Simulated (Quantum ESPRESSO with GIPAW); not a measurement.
# LiCl: crystal structure

LiCl in the cubic space group Fm3̄m, a = 5.062 Å. This is the relaxed structure, by PBEsol in Quantum ESPRESSO with GIPAW.

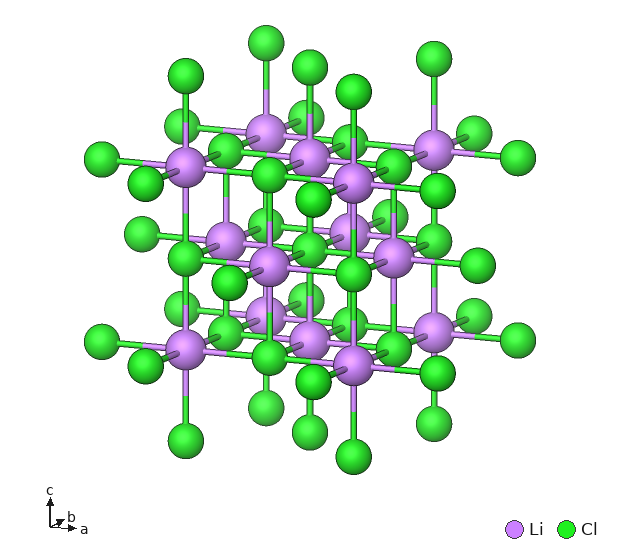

Atoms beyond the cell are drawn where they complete the neighbours of those inside.

## Read from the plot

1. How many Cl atoms surround each Li, and how are they arranged?
2. And seen from Cl: to which atoms is it bound?
3. Which formula do these two numbers give?

## Answers

1. Six Cl, at the corners of a regular octahedron, 2.53 Å away.
2. To six Li.
3. Each Li has 6 bonds to Cl and each Cl has 6 to Li, so there is 6/6 = 1 Cl for each Li: LiCl.

Cost of the run (Quantum ESPRESSO's pw.x, cell relaxation, PBEsol, LiCl, 2 atoms, k-mesh 5×5×5, cutoff 55 Ry): 25 s of wall time on 2 MPI ranks of Arm Neoverse V1, shared host.

[This study's Quantum ESPRESSO runs used a patched development version (8.0dev).]
